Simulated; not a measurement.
# Single-point calculation of Al₃BAs₃

Al₃BAs₃ (slab, 7 atoms in the cell), computed with DFT PBE, scalar-relativistic, plane waves, PAW, spin-polarised.

The structure derives from an entry of the Crystallography Open Database. It belongs to a series of runs on one base structure; here: B at a hollow As-As-As site, density for the difference. Figures and captions count atoms from 1; the log counts them from 0 in places.

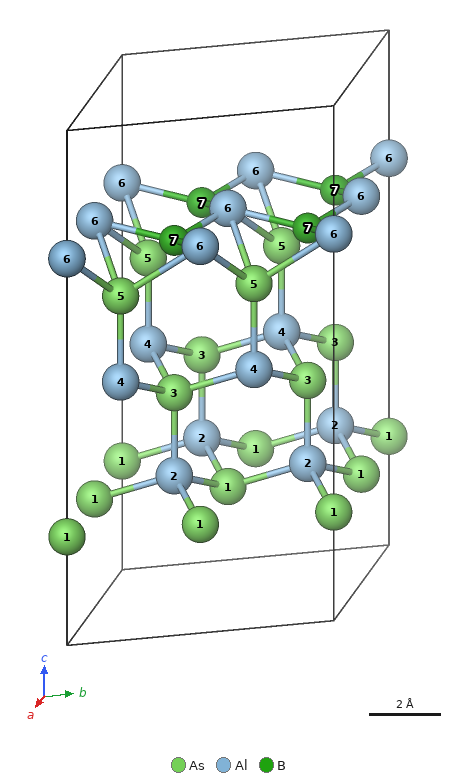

Fig. 1: The input geometry (ball-and-stick view of the 2 × 2 repeat of the cell, with the vacuum cut short, seen slightly off an axis; atoms are numbered from 1 in the order of the input).

**Input**
```yaml
crystal:
  lattice:
    - [4.00279007, 0.0, 0.0]
    - [-2.00139503, 3.46651788, 0.0]
    - [0.0, 0.0, 24.3535946981]
  atoms:
    - { symbol: As, position: [0.0, 0.0, 0.3490244502], spin: 0.2 }
    - { symbol: Al, position: [0.3333333332, 0.6666666673, 0.3825745689] }
    - { symbol: As, position: [0.3333333332, 0.6666666673, 0.4832249354] }
    - { symbol: Al, position: [0.6666666659, 0.3333333332, 0.5168333066] }
    - { symbol: As, position: [0.6666666659, 0.3333333332, 0.6210433028] }
    - { symbol: Al, position: [0.0, 0.0, 0.6866225841] }
    - { symbol: B, position: [0.3333333332, 0.6666666673, 0.6681132029] }
basis:
  ecutwfc: 420.0
  fft_grid_basis: typed
kpoints:
  mp_grid: { grid: [9, 9, 1] }
hamiltonian:
  xc: pbe
  pseudopotentials: { kind: paw }
scf:
  occupations: { method: gaussian, width: 0.05 }
output:
  forces: true
  eigenvalues: true
  populations: true
  write_density: true
  volumetric_format: npy
  bader: true
efield:
  axis: 3
  dipole_correction: true
  ramp_width: 0.04
magnetization:
  spin_polarized: true
checkpoint:
  read: start.run
  write: ck
  compress: false
  write_wavefunctions: false
  write_every: 100000
```

Hardware: 2 threads of AMD EPYC (Zen 5), 32 GiB of memory available, shared host.

Command:
```bash
dft run input.yaml --threads 2 --pin off --max-ram 4423MiB --backend cpu --events-out ev --progress --plain --runs-dir out
```

**What the program printed**
```
Warning: checkpoint.read: spin seed differs: saved 0ffa9b8a1c2d…, current d7de8130024b…; the loaded state replaces the seed-built initial guess (but the starting_ns of a DFT+U solve that opens without the state's occupation matrices), so the run may converge into the producing seed's basin, or, where the symmetry group that follows from this deck's starting moments and starting_ns does not hold the saved magnetisation, lose that magnetisation at its first build. Where atoms have moved since the state was saved, this difference can also decide whether moments are moved with them. A self-consistent run of this deck without the state starts from its starting moments and, under a DFT+U term, its starting_ns
Engine: dft, x86_64-unknown-linux-gnu
Pseudopotentials: kind: paw
Pseudopotential: As, paw, valence charge 15, recommended cutoff 420 eV (normal), As.paw
Pseudopotential: Al, paw, valence charge 3, recommended cutoff 420 eV (normal), Al.paw
Pseudopotential: B, paw, valence charge 3, recommended cutoff 420 eV (normal), B.paw
Functional definition: PBE
  parameter kappa = 0.804
  parameter beta = 0.06672455060314922
  exchange = pbe_x(kappa = kappa, mu = beta*pi^2/3)
  correlation = pbe_c(beta = beta)
Crystal: 7 atoms, lattice volume = 337.924 Å³
Basis set: ecut = 420 eV, 6633 PW (Γ), exchange–correlation on 54×54×360 points (8 copies of the dense FFT grid, shifted against one another)
Bands: 36, of which v1, the nominal top of the filled ones, is band 29 counted from 1 (28 counted from 0)
Symmetry: 6 space group operations
k-points: 12 of 81 (time reversal used)
Non-local potential: As, projectors of the file, l = 0: 2, l = 1: 2, l = 2: 3, l = 3: 1
Non-local potential: Al, projectors of the file, l = 0: 2, l = 1: 2, l = 2: 1
Non-local potential: B, projectors of the file, l = 0: 2, l = 1: 2, l = 2: 1
PAW form: soft (Blöchl's): semilocal exchange-correlation on the pseudo side does not see the compensation charge
PAW one-centre angular grid: As, 590 points (default); XC on 64 Gauss nodes
PAW one-centre angular grid: Al, 110 points (default); XC on 64 Gauss nodes
PAW one-centre angular grid: B, 110 points (default); XC on 64 Gauss nodes
Initial density: read from a saved state, or passed on in memory by an earlier SCF of this step, an earlier step, the calling program or the single point that the run made first
Stability of the state it starts from, as read at its close in the collinear treatment: not read negative (Ritz values of 1 − χ₀K, real part plus size of imaginary part, from 0.80 to 0.93, by its mixing steps under the symmetry group of the SCF that read it); its run was given moments
Starting moments: Σ|m| = 0.2 μB on 1 of 7 sites; this step starts from the density that it was given
Initial wavefunctions: pseudopotential atomic-orbital guess
Functional: x = pbe(κ = 0.804, μ = 0.2195149727645171), c = pbe(β = 0.06672455060314922)
iter 1 solved again at ethr=7.13e-7 eV; its pass at ethr=3.10e-3 eV (dr2=4.07e-4 eV) is discarded
SCF iter   1: F=—  HF=-16334.912681 eV  |F-HF|=—  |Δ(HF+E_count)|=         —  Δρ=4.43e-7 (↑4.43e-7 ↓4.19e-7)  dr2=7.09e-9  dr2_m=3.14e-11  M=0.654 μB ∫|m|=0.671 μB  β_m=1.20  ethr=7.13e-7  p=0.093 e·Å  D=4.96e-2 V/Å  ΔV_dip=-1.21 eV  dr2_dipole=1.11e-9  V_vac-E_F(+/−)=4.44/5.64 eV  ⟨swp⟩=3.8  Hψ=6304  notcnv=0
efield: sawtooth ramp at fractional position 0.9800 (handed on by an earlier solve), width 0.0400; the density the first Hamiltonian is built on has a dipole p = 0.093 e·Å; the dipole correction subtracts the counter field D = 4.96e-2 V/Å, which shifts the + side's vacuum level by -1.21 eV against the − side's; the planar-averaged density in the ramp window peaks in size at 3.9e-7 e/Å³
eigensolver tolerance schedule: the retry pair's looser diagonalisation over-reported the residual by 57370.45 of it (diagonalisation noise at an unbounded share of the residual, at the tolerance the schedule requests for it); recorded, not acted on — ethr = c·dr2/N_el stays at c = 1.0e-1
preconditioner: auto → LDOS  [metal: Δε(μ)=0.019 eV  Ē_g=7.635 eV  σ=0.050 eV  W_gap=0.21  n_scr=56 (ndim 8)  ℏωp=10.5 eV  f_vac=0.515  D(μ)=5.54/eV (n_scr^D=12)]
spin=Collinear: LDOS preconditioning applied to the charge; magnetization (m = ρ↑ − ρ↓) channel mixes plain (no charge-response kernel on spin).
SCF iter   2: F=—  HF=-16334.912692 eV  |F-HF|=—  |Δ(HF+E_count)|=   1.04e-5  Δρ=2.04e-7 (↑2.04e-7 ↓1.83e-7)  dr2=2.19e-9  dr2_m=1.63e-11  M=0.654 μB ∫|m|=0.671 μB  β_m=0.26  ethr=1.24e-11  p=0.093 e·Å  D=4.96e-2 V/Å  ΔV_dip=-1.21 eV  dr2_dipole=6.01e-10  V_vac-E_F(+/−)=4.44/5.64 eV  ⟨swp⟩=12.1  Hψ=4354  notcnv=0
density mixer auto → msr1: a metal under ldos (density of states about μ 0.84 of a free-electron gas's, 56 screened modes)
SCF iter   3: F=-16334.912692 eV  HF=-16334.912692 eV  |F-HF|=1.52e-9  |Δ(HF+E_count)|=  2.73e-11  Δρ=1.50e-7 (↑1.50e-7 ↓1.26e-7)  dr2=1.41e-9  dr2_m=8.97e-12  M=0.654 μB ∫|m|=0.671 μB  ethr=3.85e-12  p=0.093 e·Å  D=4.96e-2 V/Å  ΔV_dip=-1.21 eV  dr2_dipole=4.34e-10  V_vac-E_F(+/−)=4.44/5.64 eV  ⟨swp⟩=1.0  Hψ=1830  notcnv=0
SCF 1 converged in 3 iterations: F = -16334.912692 eV  dr2 = 1.41e-9
  greatest PAW one-centre occupation: 0.999 electrons in one spin orbital (limit 2), on the As atom at site 4 (counted from 0), in its partial waves of l = 2
SCF converged after 3 iterations
Magnetization: 0.6544 μB (28.8272 up, 28.1728 down)
Absolute magnetization: 0.6669 μB (∫|ρ↑−ρ↓|, with the PAW one-centre terms)
Spin contamination: 0.0113 ħ² per cell (⟨S²⟩ above its minimum at these occupations)
Per-site moments (μB) at R_I (Å): [(0.1822612132819389, 1.0111192849022776), (0.014720906490362803, 1.0111192706819414), (0.04146642173449801, 1.0111192706819414), (0.0064024584748532025, 1.0113145008227629), (0.03025588119482123, 1.0468788045149526), (0.0145099644221419, 0.9712574781748268), (0.008738832399441147, 0.9712574781748268)]
Free energy (F): -16334.912692 eV
Harris-Foulkes:  -16334.912692 eV  (|F-HF|=1.52e-9)
Internal energy: -16334.905773 eV  (E = F + TS)
E sigma→0 (E₀):  -16334.909232 eV
Entropy (-TS):   -0.006919 eV (-0.988 meV/atom)
Fermi energy:    -0.009307 eV
Dipole field:    D = 0.049574 V/Å  (p = 0.092579 e·Å, saw-weighted, corrected)
Work function:   Φ+ = 4.4355 eV   Φ− = 5.6428 eV
Levels:          The Fermi level and band energies are counted from a zero that moves with the ramp; work functions are not
--- Per-component energies (eV) ---
  E_band       = -1176.982384
  E_kinetic    = 412.088964
  E_local      = -35844.709585  (includes V_loc(G=0)·N_el)
  E_nonlocal   = -1967.181982
  E_hartree    = 17947.235719
  E_xc         = -382.721080
  E_vxc        = -354.330606  (∫ρ·V_xc dr)
  E_paw        = -6985.794608  (= ΣΔE_a)
  E_vpaw       = 682.752688  (= ΣTr[D̂ρ^β])
  E_aug_tail   = 0.000016  (compensation charges beyond the density's cutoff)
  E_efield     = 0.002295  (sawtooth field / dipole correction)
  E_vefield    = -0.070048  (∫n·V_field dr)
  E_ewald      = 10486.174487
  E_smearing   = -0.006919  (= −TS)
  E_closure    = -0.000000  (closes the sum)
  Σ components = -16334.912692   (vs F -16334.912692, Δ=0.00e0)
--- Forces (eV/Å), atoms counted from 1 ---
  atom   1  As     0.00000000     0.00000000     0.07191347
  atom   2  Al     0.00000000    -0.00000000    -0.63218990
  atom   3  As     0.00000000     0.00000000     0.56173695
  atom   4  Al     0.00000000    -0.00000000    -0.00610533
  atom   5  As     0.00000000     0.00000000     0.00064628
  atom   6  Al    -0.00000000    -0.00000000     0.00061500
  atom   7  B      0.00000000    -0.00000000     0.00338824
  max |Σ_I F_I| component: 4.71e-6 eV/Å
--- Band table (eV; the first three rows and the last of 24) ---
  k-point 0 ↑: bands = ["-35.8922", "-35.8922", "-35.8375", "-35.8375", "-35.8230", "-34.8452", "-34.8339", "-34.8339", "-34.8213", "-34.8213", "-34.2595", "-34.2429", "-34.2429", "-34.1938", "-34.1938", "-12.4706", "-11.6993", "-10.6355", "-6.9762", "-4.3839", "-2.0000", "-1.5079", "-1.5079", "-0.8607", "-0.8607", "-0.6482", "-0.0181", "-0.0181", "0.2051", "0.2263", "0.2263", "2.1289", "2.7481", "2.8952", "3.6212", "4.2268"]
  k-point 1 ↑: bands = ["-35.8922", "-35.8920", "-35.8376", "-35.8376", "-35.8229", "-34.8451", "-34.8340", "-34.8339", "-34.8213", "-34.8212", "-34.2594", "-34.2430", "-34.2429", "-34.1938", "-34.1936", "-12.3608", "-11.5996", "-10.5430", "-6.9358", "-4.3715", "-2.5389", "-2.2069", "-1.9203", "-1.4827", "-1.0643", "-0.8067", "-0.5577", "-0.1689", "-0.0811", "0.7392", "1.0043", "2.7496", "3.2088", "3.4478", "3.8473", "4.2309"]
  k-point 2 ↑: bands = ["-35.8922", "-35.8916", "-35.8378", "-35.8376", "-35.8227", "-34.8448", "-34.8341", "-34.8339", "-34.8213", "-34.8208", "-34.2592", "-34.2431", "-34.2430", "-34.1938", "-34.1932", "-12.0470", "-11.3206", "-10.2883", "-6.9000", "-4.6156", "-3.6327", "-3.2696", "-2.5533", "-2.1980", "-1.4710", "-1.4101", "-1.0028", "-0.5151", "-0.3045", "1.5388", "1.8505", "2.7602", "3.0270", "3.5443", "3.9225", "4.6754"]
  k-point 11 ↓: bands = ["-35.8867", "-35.8866", "-35.8311", "-35.8311", "-35.8145", "-34.8300", "-34.8245", "-34.8242", "-34.8153", "-34.8153", "-34.1975", "-34.1938", "-34.1936", "-34.1762", "-34.1761", "-10.8311", "-10.3802", "-9.2220", "-7.1853", "-6.0818", "-5.5565", "-4.7180", "-3.6676", "-3.5266", "-2.6396", "-2.2016", "-1.2109", "-0.5665", "0.0989", "1.0186", "3.0311", "3.1166", "3.6766", "4.3570", "4.8391", "4.8583"]
--- Löwdin populations: 7 sites ---
  site symbol       q [e]    m [muB]
     0     As     15.2338     0.4506
     1     Al      2.6502     0.0012
     2     As     15.3003     0.0800
     3     Al      2.6528     0.0086
     4     As     14.8179     0.0546
     5     Al      2.4877     0.0405
     6      B      3.6199     0.0102
  spilling = 0.004166 (of n_electrons = 57.000000)
--- Bader charges: 7 sites ---
  site symbol  charge [e]  shift [e]    m [muB]
     0     As     -1.5194     0.0008     0.4402
     1     Al      1.9253     0.0010     0.0110
     2     As     -1.9076     0.0010     0.0903
     3     Al      1.9104     0.0012     0.0049
     4     As     -0.6777     0.0004     0.0561
     5     Al      1.3864     0.0028     0.0337
     6      B     -1.1173     0.0028     0.0184
  estimated error of the sums over rays = 4.2e-4 e
```

**File populations.tsv**
```
# site	symbol	l	j	q_up	q_dn
# orbitals = lowdin
# n_electrons = 57.000000
# spilling = 0.004166
0	As	0_4S	-	0.791950	0.778834
0	As	1_4P	-	2.051555	1.614033
0	As	2_3D	-	4.998698	4.998772
1	Al	0_3S	-	0.443482	0.450404
1	Al	1_3P	-	0.882248	0.874109
2	As	0_4S	-	0.742220	0.740672
2	As	1_4P	-	1.949757	1.871294
2	As	2_3D	-	4.998151	4.998158
3	Al	0_3S	-	0.456750	0.457054
3	Al	1_3P	-	0.873932	0.865035
4	As	0_4S	-	0.828142	0.827104
4	As	1_4P	-	1.608944	1.555354
4	As	2_3D	-	4.999156	4.999159
5	Al	0_3S	-	0.546117	0.522674
5	Al	1_3P	-	0.717977	0.700926
6	B	0_2S	-	0.598919	0.586944
6	B	1_2P	-	1.216116	1.217896
```

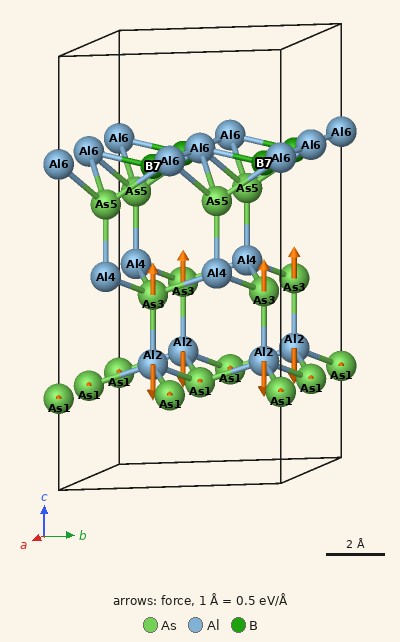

Fig. 2: Forces on the atoms as orange arrows (ball-and-stick view of the 2 × 2 repeat of the cell, with the vacuum cut short, seen slightly off an axis; atoms are numbered from 1 in the order of the input); the smallest are left out. The largest act on Al2 (0.63 eV/Å); As3 (0.56 eV/Å). The geometry is not a stationary point of this energy.

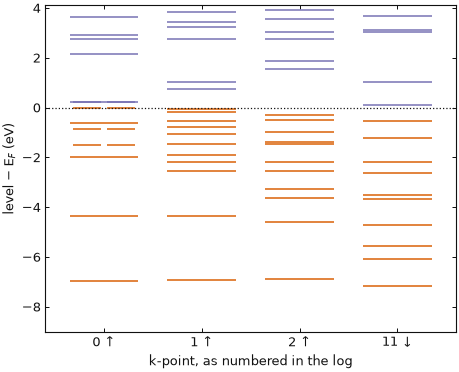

Fig. 3: Kohn–Sham levels near the Fermi level (dotted) at the few k-points that the log prints; levels within 0.02 eV of each other stand side by side. The system is metallic on the full mesh.

**Summary**

| quantity | value |
| --- | --- |
| outcome | converged |
| electrons treated | 57 |
| free energy | −16334.9127 eV |
| work function, top face | 4.44 eV |
| work function, bottom face | 5.64 eV |
| Fermi energy | −0.009 eV |
| gap on the k-point mesh | none (metallic) |
| net moment of the cell | 0.65 μB |
| integrated absolute moment | 0.67 μB |
| work function (upper face) | 4.44 eV |
| largest force (length of the vector) | 0.632 eV/Å |
| wall time | 26 s (CPU time 51 s) |
| peak memory | 0.7 GiB |

**Remarks**

The program warns: the state was not tested for a lower one.
